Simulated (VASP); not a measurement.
# Band structure of KF

Carobbiite (KF) in the cubic space group Fm3̄m, with a = 5.172 Å. These bands were computed with LDA in VASP (a plane-wave cutoff of 460 eV and 8 × 8 × 8 k-points). Dots are the computed points. Zero is the top of the valence band.

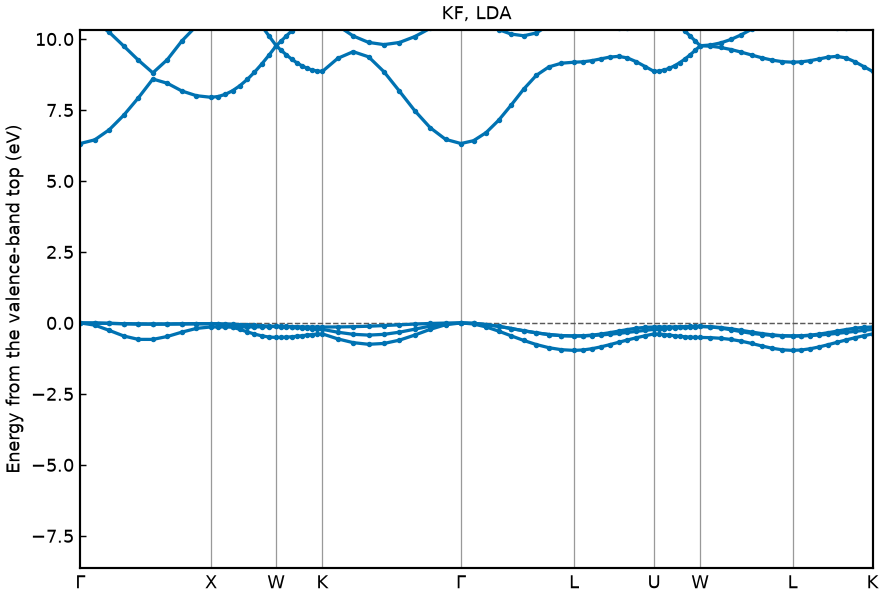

Both band edges lie at Γ on this path. The gap is 6.32 eV and direct on this path, to within 0.01 eV. The top valence bands (3 of them) reach down to −1.0 eV. LDA as a rule gives too small a gap, so the measured one is probably larger.

Measured cost: 7.4 s on 4 MPI ranks of Intel Xeon 6975P-C (Granite Rapids), shared host (VASP, SCF and bands, LDA, KF, 2 atoms, k-mesh 8×8×8, cutoff 460 eV).
